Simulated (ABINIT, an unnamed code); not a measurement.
## How the form of the self-energy moves the gap of ZnCl2 (P4_2/nmc)

Aim: compare treatments of exchange, screening and correlation for the gap of ZnCl2 (P4_2/nmc).

Method: LDA and many-body steps on it, plane waves, in ABINIT 10.8.3.

The database entry behind the starting cell has ideal inner coordinates that were not refined, so it need not match the best structure at ambient conditions.

## 1. Set-up

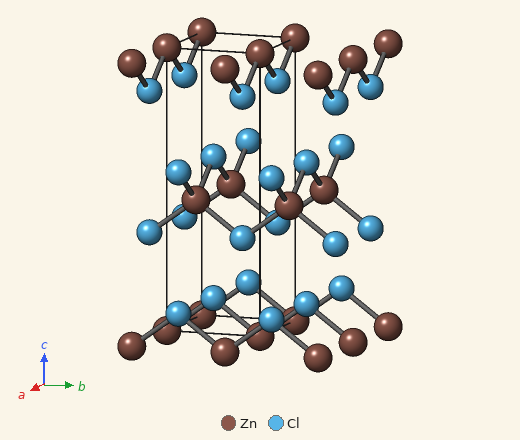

The starting structure, seen slightly off an axis (zinc brown, chlorine blue). 2×2×1 cells are drawn. Some periodic images of atoms are drawn too.

Structure file:

```cif
data_structure
_symmetry_space_group_name_H-M 'P 1'
_symmetry_Int_Tables_number 1
_cell_length_a 3.7000
_cell_length_b 3.7000
_cell_length_c 10.6700
_cell_angle_alpha 90.000
_cell_angle_beta 90.000
_cell_angle_gamma 90.000
_cell_volume 146.07
loop_
_atom_site_label
_atom_site_type_symbol
_atom_site_fract_x
_atom_site_fract_y
_atom_site_fract_z
_atom_site_occupancy
Zn1 Zn 0.00000 0.00000 0.00000 1
Zn2 Zn 0.50000 0.50000 0.50000 1
Cl3 Cl 0.00000 0.50000 0.12500 1
Cl4 Cl 0.00000 0.50000 0.62500 1
Cl5 Cl 0.50000 0.00000 0.37500 1
Cl6 Cl 0.50000 0.00000 0.87500 1
```

The cell and positions come from the Crystallography Open Database and are kept as given unless a step says otherwise.

## 2. Empty states on the mesh, 4×4×1 mesh, 516 bands

This step: ABINIT 10.8.3; DFT, LDA, plane waves, norm-conserving pseudopotentials.

The sums over transitions need many empty states on a uniform mesh; this step solves for them.

The input, run.abi:

```
acell 3*1.0 Angstrom
rprim 
  3.700000000000 0.000000000000 0.000000000000
  0.000000000000 3.700000000000 0.000000000000
  0.000000000000 0.000000000000 10.670000000000
ntypat 2
znucl 30 17
natom 6
typat 1 1 2 2 2 2
xred 
  0.000000000000 0.000000000000 0.000000000000
  0.500000000000 0.500000000000 0.500000000000
  0.000000000000 0.500000000000 0.125000000000
  0.000000000000 0.500000000000 0.625000000000
  0.500000000000 0.000000000000 0.375000000000
  0.500000000000 0.000000000000 0.875000000000
pp_dirpath "pseudos"
pseudos "Zn.upf, Cl.upf"
ecut 30
ngkpt 4 4 1
nshiftk 1
shiftk 0 0 0
kptopt 1
chksymbreak 0
iscf -2
irdden 1
istwfk *1
nband 516
nbdbuf 46
tolwfr 1e-09
nstep 60
prtvol 0
indata_prefix "in"
outdata_prefix "out"
tmpdata_prefix "tmp"
```

Launch:

```sh
$ OMP_NUM_THREADS=1 mpirun -n 4 abinit run.abi > log
```

Numbers of over 12 decimals in the logs are rounded to 6 here.

Output:

```text
.Version 10.8.3 of ABINIT. v10.8.2 released Aug 2026.

 Symmetries : space group P4_2/n m c (#137); Bravais tP (primitive tetrag.)
[... echo of the input left out ...]
== DATASET  1 ==================================================================
-   mpi_nproc: 4, omp_nthreads: 1 (-1 if OMP is not activated)

--- !DatasetInfo
iteration_state: {dtset: 1, }
dimensions: {natom: 6, nkpt: 6, mband: 516, nsppol: 1, nspinor: 1, nspden: 1, mpw: 7785, }
cutoff_energies: {ecut:  30.0, pawecutdg:  -1.0, }
[...]
4.31269    4.32118    4.32446    4.32446    4.32611    4.35697    4.37161    4.40246
   4.41108    4.41108    4.41498    4.46569    4.47196    4.47913    4.48273    4.48549
   4.48789    4.50314    4.51827    4.52059
 prteigrs : prtvol=0 or 1, do not print more k-points.

== END DATASET(S) ==============================================================
================================================================================

 -outvars: echo values of variables after computation  --------
            nband         516
             nkpt           6
          spgroup         137
 [... the other variables as echoed above ...]

 Calculation completed.
```

Wall time 27 min (4 MPI ranks of Intel Xeon Platinum 8259CL at 2.50GHz (Skylake/Cascade Lake), shared host); peak memory 0.75 GiB; 1.8 h of CPU time.

Numbers from this step:

```yaml
gap: 3.511 eV
k_of_the_valence_top: 0, 0, 0
k_of_the_conduction_bottom: 0, 0, 0
least_direct_gap: 3.511 eV
k_points_computed: 6
lowest_point_of_the_top_converged_band_above_the_valence_top: 114.1518 eV
```

On this mesh the gap is 3.511 eV.

The density comes from a self-consistent run that is not shown.

## 3. Screening, 4×4×1 mesh, 211 bands, screening to 141.5 eV

The RPA dielectric matrix is built and inverted for each q.

This step: RPA screening on LDA, plane waves, norm-conserving pseudopotentials.

Changes to run.abi since step 2:

```diff
@@ -24,10 +24,11 @@
 chksymbreak 0
-iscf -2
-irdden 1
 istwfk *1
-nband 516
-nbdbuf 46
-tolwfr 1e-09
-nstep 60
-prtvol 0
+occopt 1
+irdwfk 1
+optdriver 3
+nband 211
+ecuteps 5.2
+inclvkb 2
+awtr 1
+symchi 1
 indata_prefix "in"
```

Output:

```text
.Version 10.8.3 of ABINIT. v10.8.2 released Aug 2026.

 Symmetries : space group P4_2/n m c (#137); Bravais tP (primitive tetrag.)
[... echo of the input left out ...]
== DATASET  1 ==================================================================
-   mpi_nproc: 4, omp_nthreads: 1 (-1 if OMP is not activated)

--- !DatasetInfo
iteration_state: {dtset: 1, }
dimensions: {natom: 6, nkpt: 6, mband: 211, nsppol: 1, nspinor: 1, nspden: 1, mpw: 7785, }
cutoff_energies: {ecut:  30.0, pawecutdg:  -1.0, }
electrons: {nelect:   6.80000000E+01, charge:   0.00000000E+00, occopt:   1.00000000E+00, tsmear:   1.00000000E-02, }

 SCREENING: Calculation of the susceptibility and dielectric matrices

 Based on a program developped by R.W. Godby, V. Olevano, G. Onida, and L. Reining.
 Incorporated in ABINIT by V. Olevano, G.-M. Rignanese, and M. Torrent.
.Using double precision arithmetic ; gwpc =  8

[... cell and pseudopotentials left out ...]
--------------------------------------------------------------------------------

 ==== K-mesh for the wavefunctions ====
 Number of points in the irreducible wedge :     6
[... list of points left out ...]
 Together with 16 symmetry operations and time-reversal symmetry
 yields    16 points in the full Brillouin Zone.

 ==== Q-mesh for the screening function ====
 Number of points in the irreducible wedge :     6
[... list of points left out ...]
 Together with 16 symmetry operations and time-reversal symmetry
 yields    16 points in the full Brillouin Zone.

 setmesh: FFT mesh size selected  =    32x   32x   80
          total number of points  =        81920

 vcoul_init : cutoff-mode = AUXILIARY_FUNCTION
 q-points for optical limit:   1
     1)      0.000010    0.000020    0.000030

- screening: taking advantage of time-reversal symmetry
- Maximum band index for partially occupied states nbvw = 34
- Remaining bands to be divided among processors   nbcw = 177
- Number of bands treated by each node ~44

 Number of electrons calculated from density =   68.0000; Expected =   68.0000
 average of density, n =  0.068983
 r_s =    1.5126
 omega_plasma =   25.3354 [eV]

 calculating chi0 at frequencies [eV] :
  1    0.000000E+00    0.000000E+00
  2    0.000000E+00    2.533540E+01

--------------------------------------------------------------------------------
  q-point number  1        q = ( 0.000000, 0.000000, 0.000000) [r.l.u.]
--------------------------------------------------------------------------------
[... chi0 elements left out ...]
 For q-point:  0.000010 0.000020 0.000030
  dielectric constant =   3.2905
  dielectric constant without local fields =   3.8222

  Average fulfillment of the sum rule on Im[epsilon] for q-point    1 :     48.13  [%]
[... wings left out ...]
  q-point number  2        q = ( 0.250000, 0.000000, 0.000000) [r.l.u.]
--------------------------------------------------------------------------------
[... chi0 elements left out ...]
  Average fulfillment of the sum rule on Im[epsilon] for q-point    2 :     49.78  [%]

 [... 4 further q-points ...]
```

The job ended after 12 min (4 MPI ranks; peak memory 3.1 GiB).

Numbers from this step:

```
ε∞ with local fields, on this mesh, along the program's q direction : 3.291
the same without local fields                                       : 3.822
plasma frequency                                                    : 25.34 eV
plane waves in the screening matrix                                 : 545
```

Local fields lower ε∞ by 14 %. On a Γ-centred mesh this coarse the value itself is usually too large, while a short band sum pulls it down.

## 4. G0W0, Godby-Needs plasmon pole

The self-energy is evaluated for the states that the input lists, and the levels follow from it, in one-shot runs by the linearised quasiparticle equation.

This step: G0W0 on LDA, plane waves, norm-conserving pseudopotentials.

Changes to run.abi since step 3:

```diff
@@ -27,8 +27,15 @@
 irdwfk 1
-optdriver 3
+optdriver 4
 nband 211
+gwcalctyp 0
+ecutsigx 30
+symsigma 1
+nkptgw 1
+kptgw 
+  0.0000000000 0.0000000000 0.0000000000
+bdgw 
+  33 36
 ecuteps 5.2
-inclvkb 2
-awtr 1
-symchi 1
+irdscr 1
+ppmodel 1
 indata_prefix "in"
```

Output:

```text
.Version 10.8.3 of ABINIT. v10.8.2 released Aug 2026.

 Symmetries : space group P4_2/n m c (#137); Bravais tP (primitive tetrag.)
[... echo of the input left out ...]
== DATASET  1 ==================================================================
-   mpi_nproc: 4, omp_nthreads: 1 (-1 if OMP is not activated)

--- !DatasetInfo
iteration_state: {dtset: 1, }
dimensions: {natom: 6, nkpt: 6, mband: 211, nsppol: 1, nspinor: 1, nspden: 1, mpw: 7785, }
cutoff_energies: {ecut:  30.0, pawecutdg:  -1.0, }
electrons: {nelect:   6.80000000E+01, charge:   0.00000000E+00, occopt:   1.00000000E+00, tsmear:   1.00000000E-02, }

 SIGMA: Calculation of the GW corrections

 Based on a program developped by R.W. Godby, V. Olevano, G. Onida, and L. Reining.
 Incorporated in ABINIT by V. Olevano, G.-M. Rignanese, and M. Torrent.
.Using double precision arithmetic ; gwpc =  8

[... cell and pseudopotentials left out ...]
--------------------------------------------------------------------------------

 ==== K-mesh for the wavefunctions ====
 Number of points in the irreducible wedge :     6
[... list of points left out ...]
 Together with 16 symmetry operations and time-reversal symmetry
 yields    16 points in the full Brillouin Zone.

 ==== Q-mesh for screening function ====
 Number of points in the irreducible wedge :     6
[... list of points left out ...]
 Together with 16 symmetry operations and time-reversal symmetry
 yields    16 points in the full Brillouin Zone.

 vcoul_init : cutoff-mode = AUXILIARY_FUNCTION
 q-points for optical limit:   1
     1)      0.000010    0.000020    0.000030
 setmesh: FFT mesh size selected  =    36x   36x  100
          total number of points  =       129600

 Number of electrons calculated from density =   68.0000; Expected =   68.0000
 average of density, n =  0.068983
 r_s =    1.5126
 omega_plasma =   25.3354 [eV]

 === KS Band Gaps ===
  >>>> For spin  1
   Minimum direct gap =   3.5111 [eV], located at k-point      :   0.0000  0.0000  0.0000
   Fundamental gap    =   3.5111 [eV], Top of valence bands at :   0.0000  0.0000  0.0000
                                       Bottom of conduction at :   0.0000  0.0000  0.0000
 SIGMA fundamental parameters:
 PLASMON POLE MODEL  1
 number of plane-waves for SigmaX                 7785
 number of plane-waves for SigmaC and W            545
 number of plane-waves for wavefunctions          7785
 number of bands                                   211
 number of independent spin polarizations            1
 number of spinorial components                      1
 number of k-points in IBZ                           6
 number of q-points in IBZ                           6
 number of symmetry operations                      16
 number of k-points in BZ                           16
 number of q-points in BZ                           16
 number of frequencies for dSigma/dE                 9
 frequency step for dSigma/dE [eV]                0.25
 number of omega for Sigma on real axis              0
 max omega for Sigma on real axis  [eV]           0.00
 zcut for avoiding poles [eV]                     0.10

 EPSILON^-1 parameters (SCR file):
 dimension of the eps^-1 matrix on file            545
 dimension of the eps^-1 matrix used               545
 number of plane-waves for wavefunctions          7785
 number of bands                                   211
 number of q-points in IBZ                           6
 number of frequencies                               2
 number of real frequencies                          1
 number of imag frequencies                          1

 matrix elements of self-energy operator (all in [eV])

 Perturbative Calculation

--- !SelfEnergy_ee
iteration_state: {dtset: 1, }
kpoint     : [   0.000,    0.000,    0.000, ]
spin       : 1
KS_gap     :    3.511
QP_gap     :    6.204
Delta_QP_KS:    2.693
data: !SigmaeeData |
     Band     E0 <VxcDFT>   SigX SigC(E0)      Z dSigC/dE  Sig(E)    E-E0       E
       33  -0.041 -16.194 -20.787   2.777   0.795  -0.258 -17.638  -1.444  -1.484
       34  -0.041 -16.194 -20.787   2.777   0.795  -0.258 -17.638  -1.444  -1.484
       35   3.471 -11.669  -6.931  -3.241   0.835  -0.198 -10.419   1.250   4.720
       36   4.779 -13.616  -8.602  -3.304   0.823  -0.215 -12.209   1.407   6.186

== END DATASET(S) ==============================================================
================================================================================

 -outvars: echo values of variables after computation  --------
           etotal      0.0000000000E+00
            nband         211
             nkpt           6
          spgroup         137
 [... the other variables as echoed above ...]

 Calculation completed.
```

It took 52 s on 4 MPI ranks; peak memory 2.6 GiB.

Numbers from this step:

```
G0W0 gap on the points computed              : 6.204 eV
starting gap on the mesh                     : 3.511 eV
k of the valence top                         : 0, 0, 0
k of the conduction bottom                   : 0, 0, 0
Z at the valence top                         : 0.795
Z at the conduction bottom                   : 0.835
least direct G0W0 gap on the computed points : 6.204 eV
```

The gap on the mesh goes from 3.51 eV to 6.20 eV, a correction of +2.69 eV.

## 5. G0W0, von der Linden-Horsch plasmon pole

Changes to run.abi since step 4:

```diff
@@ -39,3 +39,3 @@
 irdscr 1
-ppmodel 1
+ppmodel 3
 indata_prefix "in"
```

Output:

```text
.Version 10.8.3 of ABINIT. v10.8.2 released Aug 2026.

 Symmetries : space group P4_2/n m c (#137); Bravais tP (primitive tetrag.)
[... echo of the input left out ...]
== DATASET  1 ==================================================================
-   mpi_nproc: 4, omp_nthreads: 1 (-1 if OMP is not activated)

--- !DatasetInfo
iteration_state: {dtset: 1, }
dimensions: {natom: 6, nkpt: 6, mband: 211, nsppol: 1, nspinor: 1, nspden: 1, mpw: 7785, }
cutoff_energies: {ecut:  30.0, pawecutdg:  -1.0, }
electrons: {nelect:   6.80000000E+01, charge:   0.00000000E+00, occopt:   1.00000000E+00, tsmear:   1.00000000E-02, }

 SIGMA: Calculation of the GW corrections

 Based on a program developped by R.W. Godby, V. Olevano, G. Onida, and L. Reining.
 Incorporated in ABINIT by V. Olevano, G.-M. Rignanese, and M. Torrent.
.Using double precision arithmetic ; gwpc =  8

[... cell and pseudopotentials left out ...]
--------------------------------------------------------------------------------

 ==== K-mesh for the wavefunctions ====
 Number of points in the irreducible wedge :     6
[... list of points left out ...]
 Together with 16 symmetry operations and time-reversal symmetry
 yields    16 points in the full Brillouin Zone.

 ==== Q-mesh for screening function ====
 Number of points in the irreducible wedge :     6
[... list of points left out ...]
 Together with 16 symmetry operations and time-reversal symmetry
 yields    16 points in the full Brillouin Zone.

 vcoul_init : cutoff-mode = AUXILIARY_FUNCTION
 q-points for optical limit:   1
     1)      0.000010    0.000020    0.000030
 setmesh: FFT mesh size selected  =    36x   36x  100
          total number of points  =       129600

 Number of electrons calculated from density =   68.0000; Expected =   68.0000
[...]
number of k-points in IBZ                           6
 number of q-points in IBZ                           6
 number of symmetry operations                      16
 number of k-points in BZ                           16
 number of q-points in BZ                           16
 number of frequencies for dSigma/dE                 9
 frequency step for dSigma/dE [eV]                0.25
 number of omega for Sigma on real axis              0
 max omega for Sigma on real axis  [eV]           0.00
 zcut for avoiding poles [eV]                     0.10

 EPSILON^-1 parameters (SCR file):
 dimension of the eps^-1 matrix on file            545
 dimension of the eps^-1 matrix used               545
 number of plane-waves for wavefunctions          7785
 number of bands                                   211
 number of q-points in IBZ                           6
 number of frequencies                               2
 number of real frequencies                          1
 number of imag frequencies                          1

 matrix elements of self-energy operator (all in [eV])

 Perturbative Calculation

--- !SelfEnergy_ee
iteration_state: {dtset: 1, }
kpoint     : [   0.000,    0.000,    0.000, ]
spin       : 1
KS_gap     :    3.511
QP_gap     :    6.355
Delta_QP_KS:    2.844
data: !SigmaeeData |
     Band     E0 <VxcDFT>   SigX SigC(E0)      Z dSigC/dE  Sig(E)    E-E0       E
       33  -0.041 -16.194 -20.787   2.462   0.863  -0.159 -18.032  -1.838  -1.879
       34  -0.041 -16.194 -20.787   2.462   0.863  -0.159 -18.032  -1.838  -1.879
       35   3.471 -11.669  -6.931  -3.611   0.892  -0.121 -10.663   1.005   4.476
       36   4.779 -13.616  -8.602  -3.618   0.883  -0.132 -12.383   1.233   6.013

== END DATASET(S) ==============================================================
================================================================================

 -outvars: echo values of variables after computation  --------
           etotal      0.0000000000E+00
            nband         211
             nkpt           6
          spgroup         137
 [... the other variables as echoed above ...]

 Calculation completed.
```

Wall time 54 s (4 MPI ranks); peak memory 2.3 GiB.

Numbers from this step:

```
G0W0 gap on the points computed              : 6.355 eV
starting gap on the mesh                     : 3.511 eV
k of the valence top                         : 0, 0, 0
k of the conduction bottom                   : 0, 0, 0
Z at the valence top                         : 0.863
Z at the conduction bottom                   : 0.892
least direct G0W0 gap on the computed points : 6.355 eV
```

Against G0W0 in ABINIT (4×4×1 mesh, 211 bands, screening to 141.5 eV, Godby-Needs plasmon pole), the gap moves by +0.151 eV.

(Part 1 of 2 ends here.)

[Paths, hosts, dates, memory and timing lines, banners, echoed tables and standing remarks are left out of the program output.]

[Logs are printed without paths, hosts, clocks, repeated set-up lines and the standing remarks that a program may print on its own settings, such as how far it seeks lower states.]

[Runs of the session that timed out or met a known fault of the program may be left out.]

[Hosts, paths, dates, database ids (printed as entryN), source tags and the programs' standing remarks are cut or masked in the printed files.]

[G0W0 gaps are taken among the corrected bands and points alone; a level outside them can change the order at an edge.]

[Where the unnamed code stands beside ABINIT at settings called matched, ABINIT's density can come from a denser mesh and the files from another edition; pairs whose starting gaps differed by over 0.03 eV were left out, so agreement reads better than it is.]
